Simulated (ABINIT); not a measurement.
# BP (P6_3mc): G0W0 in ABINIT against the bands in the screening

How does the gap of BP (P6_3mc) converge in the bands in the screening?

Calculated with ABINIT 10.8.3; LDA and many-body steps on it, plane waves.

**1. Set-up**

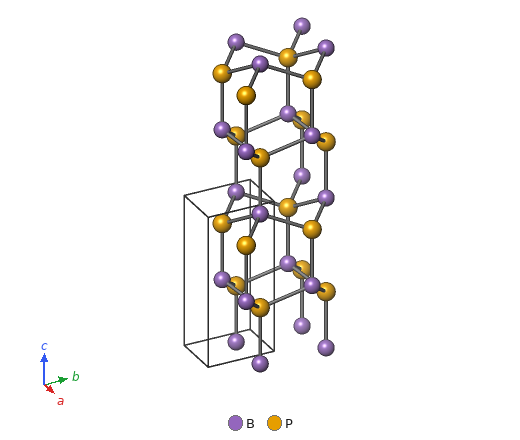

The cell as given, slightly off an axis (boron purple, phosphorus orange). 2×2×2 cells are drawn. Some periodic images of atoms are drawn too.

The cell and positions are those that the Materials Project relaxed with its own functionals (PBE, PBE+U or r2SCAN), kept fixed. This is not the form that BP usually takes at ambient conditions.

**2. Screening, 3×3×2 mesh, 16 bands, screening to 106.1 eV**

This step: ABINIT 10.8.3; RPA screening on LDA, plane waves, norm-conserving pseudopotentials.

The RPA dielectric matrix is built and inverted for each q.

Contents of run.abi:

```
acell 3*1.0 Angstrom
rprim 
  3.188315636131 0.000000000018 0.000000000000
  -1.594157818081 2.761162336164 0.000000000000
  0.000000000000 0.000000000000 5.290073530000
ntypat 2
znucl 5 15
natom 4
typat 1 1 2 2
xred 
  0.666666666667 0.333333333333 0.500407340000
  0.333333333333 0.666666666667 0.000407340000
  0.666666666667 0.333333333333 0.874592660000
  0.333333333333 0.666666666667 0.374592660000
pp_dirpath "pseudos"
pseudos "B.upf, P.upf"
ecut 34
ngkpt 3 3 2
nshiftk 1
shiftk 0 0 0
kptopt 1
chksymbreak 0
istwfk *1
occopt 1
irdwfk 1
optdriver 3
nband 16
ecuteps 3.9
inclvkb 2
awtr 1
symchi 1
indata_prefix "in"
outdata_prefix "out"
tmpdata_prefix "tmp"
```

Run with:

```sh
$ OMP_NUM_THREADS=1 mpirun -n 4 abinit run.abi > log
```

What it wrote:

```text
.Version 10.8.3 of ABINIT. v10.8.2 released Aug 2026.

 Symmetries : space group P6_3 m c (#186); Bravais hP (primitive hexag.)
[... echo of the input left out ...]
== DATASET  1 ==================================================================
-   mpi_nproc: 4, omp_nthreads: 1 (-1 if OMP is not activated)

--- !DatasetInfo
iteration_state: {dtset: 1, }
dimensions: {natom: 4, nkpt: 6, mband: 16, nsppol: 1, nspinor: 1, nspden: 1, mpw: 2994, }
cutoff_energies: {ecut:  34.0, pawecutdg:  -1.0, }
electrons: {nelect:   1.60000000E+01, charge:   0.00000000E+00, occopt:   1.00000000E+00, tsmear:   1.00000000E-02, }

 SCREENING: Calculation of the susceptibility and dielectric matrices

 Based on a program developped by R.W. Godby, V. Olevano, G. Onida, and L. Reining.
 Incorporated in ABINIT by V. Olevano, G.-M. Rignanese, and M. Torrent.
.Using double precision arithmetic ; gwpc =  8

[... cell and pseudopotentials left out ...]
--------------------------------------------------------------------------------

 ==== K-mesh for the wavefunctions ====
 Number of points in the irreducible wedge :     6
[... list of points left out ...]
 Together with 12 symmetry operations and time-reversal symmetry
 yields    18 points in the full Brillouin Zone.

 ==== Q-mesh for the screening function ====
 Number of points in the irreducible wedge :     6
[... list of points left out ...]
 Together with 12 symmetry operations and time-reversal symmetry
 yields    18 points in the full Brillouin Zone.

 setmesh: FFT mesh size selected  =    20x   20x   36
          total number of points  =        14400

 vcoul_init : cutoff-mode = AUXILIARY_FUNCTION
 q-points for optical limit:   1
     1)      0.000010    0.000020    0.000030

- screening: taking advantage of time-reversal symmetry
- Maximum band index for partially occupied states nbvw = 8
- Remaining bands to be divided among processors   nbcw = 8
- Number of bands treated by each node ~2

 Number of electrons calculated from density =   16.0000; Expected =   16.0000
 average of density, n =  0.050911
 r_s =    1.6738
 omega_plasma =   21.7651 [eV]

 calculating chi0 at frequencies [eV] :
  1    0.000000E+00    0.000000E+00
  2    0.000000E+00    2.176506E+01

--------------------------------------------------------------------------------
  q-point number  1        q = ( 0.000000, 0.000000, 0.000000) [r.l.u.]
--------------------------------------------------------------------------------
[... chi0 elements left out ...]
 For q-point:  0.000010 0.000020 0.000030
  dielectric constant =  12.7683
  dielectric constant without local fields =  14.0861

  Average fulfillment of the sum rule on Im[epsilon] for q-point    1 :     25.82  [%]
[... wings left out ...]
  q-point number  2        q = ( 0.333333, 0.000000, 0.000000) [r.l.u.]
--------------------------------------------------------------------------------
[... chi0 elements left out ...]
  Average fulfillment of the sum rule on Im[epsilon] for q-point    2 :     35.39  [%]

 [... 4 further q-points ...]
```

The job ended after 2.4 s (4 MPI ranks of Arm Neoverse V2, shared host; peak memory 0.09 GiB; 8.9 s of CPU time).

This step gave:

```
ε∞ with local fields, on this mesh, along the program's q direction : 12.77
the same without local fields                                       : 14.09
plasma frequency                                                    : 21.77 eV
plane waves in the screening matrix                                 : 123
```

Local fields lower ε∞ by 9 %. On a Γ-centred mesh this coarse the value itself is usually too large, while a short band sum pulls it down.

**3. 16 bands**

The self-energy is evaluated for the states that the input lists, and the levels follow from it, in one-shot runs by the linearised quasiparticle equation.

This step: G0W0 on LDA, plane waves, norm-conserving pseudopotentials.

Changes to run.abi since step 2:

```diff
@@ -25,8 +25,17 @@
 irdwfk 1
-optdriver 3
-nband 16
+optdriver 4
+nband 34
+gwcalctyp 0
+ecutsigx 34
+symsigma 1
+nkptgw 2
+kptgw 
+  0.0000000000 0.0000000000 0.0000000000
+  0.3333333333 0.3333333333 0.0000000000
+bdgw 
+  7 10
+  6 11
 ecuteps 3.9
-inclvkb 2
-awtr 1
-symchi 1
+irdscr 1
+ppmodel 1
 indata_prefix "in"
```

What it wrote:

```text
.Version 10.8.3 of ABINIT. v10.8.2 released Aug 2026.

 Symmetries : space group P6_3 m c (#186); Bravais hP (primitive hexag.)
[... echo of the input left out ...]
== DATASET  1 ==================================================================
-   mpi_nproc: 4, omp_nthreads: 1 (-1 if OMP is not activated)

--- !DatasetInfo
iteration_state: {dtset: 1, }
dimensions: {natom: 4, nkpt: 6, mband: 34, nsppol: 1, nspinor: 1, nspden: 1, mpw: 2994, }
cutoff_energies: {ecut:  34.0, pawecutdg:  -1.0, }
electrons: {nelect:   1.60000000E+01, charge:   0.00000000E+00, occopt:   1.00000000E+00, tsmear:   1.00000000E-02, }

 SIGMA: Calculation of the GW corrections

 Based on a program developped by R.W. Godby, V. Olevano, G. Onida, and L. Reining.
 Incorporated in ABINIT by V. Olevano, G.-M. Rignanese, and M. Torrent.
.Using double precision arithmetic ; gwpc =  8

[... cell and pseudopotentials left out ...]
--------------------------------------------------------------------------------

 ==== K-mesh for the wavefunctions ====
 Number of points in the irreducible wedge :     6
[... list of points left out ...]
 Together with 12 symmetry operations and time-reversal symmetry
 yields    18 points in the full Brillouin Zone.

 ==== Q-mesh for screening function ====
 Number of points in the irreducible wedge :     6
[... list of points left out ...]
 Together with 12 symmetry operations and time-reversal symmetry
 yields    18 points in the full Brillouin Zone.

 vcoul_init : cutoff-mode = AUXILIARY_FUNCTION
 q-points for optical limit:   1
     1)      0.000010    0.000020    0.000030
 setmesh: FFT mesh size selected  =    27x   27x   54
          total number of points  =        39366

 Number of electrons calculated from density =   16.0000; Expected =   16.0000
 average of density, n =  0.050911
 r_s =    1.6738
 omega_plasma =   21.7651 [eV]

 === KS Band Gaps ===
  >>>> For spin  1
   Minimum direct gap =   2.7295 [eV], located at k-point      :   0.0000  0.0000  0.0000
   Fundamental gap    =   0.9250 [eV], Top of valence bands at :   0.0000  0.0000  0.0000
                                       Bottom of conduction at :   0.3333  0.3333  0.0000
 SIGMA fundamental parameters:
 PLASMON POLE MODEL  1
 number of plane-waves for SigmaX                 2973
 number of plane-waves for SigmaC and W            123
 number of plane-waves for wavefunctions          2973
 number of bands                                    34
 number of independent spin polarizations            1
 number of spinorial components                      1
 number of k-points in IBZ                           6
 number of q-points in IBZ                           6
 number of symmetry operations                      12
 number of k-points in BZ                           18
 number of q-points in BZ                           18
 number of frequencies for dSigma/dE                 9
 frequency step for dSigma/dE [eV]                0.25
 number of omega for Sigma on real axis              0
 max omega for Sigma on real axis  [eV]           0.00
 zcut for avoiding poles [eV]                     0.10

 EPSILON^-1 parameters (SCR file):
 dimension of the eps^-1 matrix on file            123
 dimension of the eps^-1 matrix used               123
 number of plane-waves for wavefunctions          2973
 number of bands                                    16
 number of q-points in IBZ                           6
 number of frequencies                               2
 number of real frequencies                          1
 number of imag frequencies                          1

 matrix elements of self-energy operator (all in [eV])

 Perturbative Calculation

--- !SelfEnergy_ee
iteration_state: {dtset: 1, }
kpoint     : [   0.000,    0.000,    0.000, ]
spin       : 1
KS_gap     :    2.730
QP_gap     :    3.740
Delta_QP_KS:    1.011
data: !SigmaeeData |
     Band     E0 <VxcDFT>   SigX SigC(E0)      Z dSigC/dE  Sig(E)    E-E0       E
        7   7.603 -13.385 -15.355   2.397   0.802  -0.248 -13.042   0.342   7.945
        8   7.603 -13.385 -15.355   2.397   0.802  -0.248 -13.042   0.342   7.945
        9  10.332 -11.841  -6.800  -3.357   0.804  -0.244 -10.487   1.353  11.686
       10  10.332 -11.841  -6.800  -3.357   0.804  -0.244 -10.487   1.353  11.686

--- !SelfEnergy_ee
iteration_state: {dtset: 1, }
kpoint     : [   0.333,    0.333,    0.000, ]
spin       : 1
KS_gap     :    5.738
QP_gap     :    6.865
Delta_QP_KS:    1.127
data: !SigmaeeData |
     Band     E0 <VxcDFT>   SigX SigC(E0)      Z dSigC/dE  Sig(E)    E-E0       E
        6   2.580 -12.132 -15.354   3.398   0.771  -0.297 -11.997   0.136   2.716
        7   2.580 -12.132 -15.354   3.398   0.771  -0.297 -11.997   0.136   2.716
        8   2.790 -12.129 -15.324   3.301   0.775  -0.290 -12.047   0.082   2.871
        9   8.528 -10.277  -5.701  -3.103   0.821  -0.218  -9.068   1.209   9.737
       10  14.875 -12.471  -5.829  -4.538   0.769  -0.301 -10.854   1.617  16.493
       11  14.875 -12.471  -5.829  -4.538   0.769  -0.301 -10.854   1.617  16.493

== END DATASET(S) ==============================================================
================================================================================

 -outvars: echo values of variables after computation  --------
           etotal      0.0000000000E+00
            nband          34
             nkpt           6
          spgroup         186
 [... the other variables as echoed above ...]

 Calculation completed.
```

Run time: 2.6 s. Hardware: 4 MPI ranks; peak memory 0.09 GiB; 9.6 s of CPU time.

This step gave:

```
G0W0 gap on the points computed              : 1.792 eV
starting gap on the mesh                     : 0.9250 eV
k of the valence top                         : 0, 0, 0
k of the conduction bottom                   : 0.3333, 0.3333, 0
Z at the valence top                         : 0.802
Z at the conduction bottom                   : 0.821
least direct G0W0 gap on the computed points : 3.741 eV
```

The gap on the mesh goes from 0.92 eV to 1.79 eV, a correction of +0.87 eV.

**4. Screening, 3×3×2 mesh, 34 bands, screening to 106.1 eV**

This step: RPA screening on LDA, plane waves, norm-conserving pseudopotentials.

Changes to run.abi since step 3:

```diff
@@ -25,17 +25,8 @@
 irdwfk 1
-optdriver 4
+optdriver 3
 nband 34
-gwcalctyp 0
-ecutsigx 34
-symsigma 1
-nkptgw 2
-kptgw 
-  0.0000000000 0.0000000000 0.0000000000
-  0.3333333333 0.3333333333 0.0000000000
-bdgw 
-  7 10
-  6 11
 ecuteps 3.9
-irdscr 1
-ppmodel 1
+inclvkb 2
+awtr 1
+symchi 1
 indata_prefix "in"
```

What it wrote:

```text
.Version 10.8.3 of ABINIT. v10.8.2 released Aug 2026.

 Symmetries : space group P6_3 m c (#186); Bravais hP (primitive hexag.)
[... echo of the input left out ...]
== DATASET  1 ==================================================================
-   mpi_nproc: 4, omp_nthreads: 1 (-1 if OMP is not activated)

--- !DatasetInfo
iteration_state: {dtset: 1, }
dimensions: {natom: 4, nkpt: 6, mband: 34, nsppol: 1, nspinor: 1, nspden: 1, mpw: 2994, }
cutoff_energies: {ecut:  34.0, pawecutdg:  -1.0, }
electrons: {nelect:   1.60000000E+01, charge:   0.00000000E+00, occopt:   1.00000000E+00, tsmear:   1.00000000E-02, }

 SCREENING: Calculation of the susceptibility and dielectric matrices

 Based on a program developped by R.W. Godby, V. Olevano, G. Onida, and L. Reining.
 Incorporated in ABINIT by V. Olevano, G.-M. Rignanese, and M. Torrent.
.Using double precision arithmetic ; gwpc =  8

[... cell and pseudopotentials left out ...]
--------------------------------------------------------------------------------

 ==== K-mesh for the wavefunctions ====
 Number of points in the irreducible wedge :     6
[... list of points left out ...]
 Together with 12 symmetry operations and time-reversal symmetry
 yields    18 points in the full Brillouin Zone.

 ==== Q-mesh for the screening function ====
 Number of points in the irreducible wedge :     6
[... list of points left out ...]
 Together with 12 symmetry operations and time-reversal symmetry
 yields    18 points in the full Brillouin Zone.

 setmesh: FFT mesh size selected  =    20x   20x   36
          total number of points  =        14400

 vcoul_init : cutoff-mode = AUXILIARY_FUNCTION
 q-points for optical limit:   1
     1)      0.000010    0.000020    0.000030

- screening: taking advantage of time-reversal symmetry
- Maximum band index for partially occupied states nbvw = 8
- Remaining bands to be divided among processors   nbcw = 26
- Number of bands treated by each node ~6

 Number of electrons calculated from density =   16.0000; Expected =   16.0000
 average of density, n =  0.050911
 r_s =    1.6738
 omega_plasma =   21.7651 [eV]

 calculating chi0 at frequencies [eV] :
  1    0.000000E+00    0.000000E+00
  2    0.000000E+00    2.176506E+01

--------------------------------------------------------------------------------
  q-point number  1        q = ( 0.000000, 0.000000, 0.000000) [r.l.u.]
--------------------------------------------------------------------------------
[... chi0 elements left out ...]
 For q-point:  0.000010 0.000020 0.000030
  dielectric constant =  12.8906
  dielectric constant without local fields =  14.2754

  Average fulfillment of the sum rule on Im[epsilon] for q-point    1 :     52.56  [%]
[... wings left out ...]
  q-point number  2        q = ( 0.333333, 0.000000, 0.000000) [r.l.u.]
--------------------------------------------------------------------------------
[... chi0 elements left out ...]
  Average fulfillment of the sum rule on Im[epsilon] for q-point    2 :     64.01  [%]

 [... 4 further q-points ...]
```

It took 3.2 s on 4 MPI ranks; peak memory 0.36 GiB.

Numbers from this step:

```
ε∞ with local fields, on this mesh, along the program's q direction : 12.89
the same without local fields                                       : 14.28
plasma frequency                                                    : 21.77 eV
plane waves in the screening matrix                                 : 123
```

[end of part 1 of 2]

[Paths, hosts, dates, memory and timing lines, banners, echoed tables and standing remarks are left out of the program output.]

[Logs are printed without paths, hosts, clocks, repeated set-up lines and the standing remarks that a program may print on its own settings, such as how far it seeks lower states.]

[Runs of the session that timed out or met a known fault of the program may be left out.]

[Hosts, paths, dates, database ids (printed as entryN), source tags and the programs' standing remarks are cut or masked in the printed files.]

[G0W0 gaps are taken among the corrected bands and points alone; a level outside them can change the order at an edge.]

[Where the unnamed code stands beside ABINIT at settings called matched, ABINIT's density can come from a denser mesh and the files from another edition; pairs whose starting gaps differed by over 0.03 eV were left out, so agreement reads better than it is.]
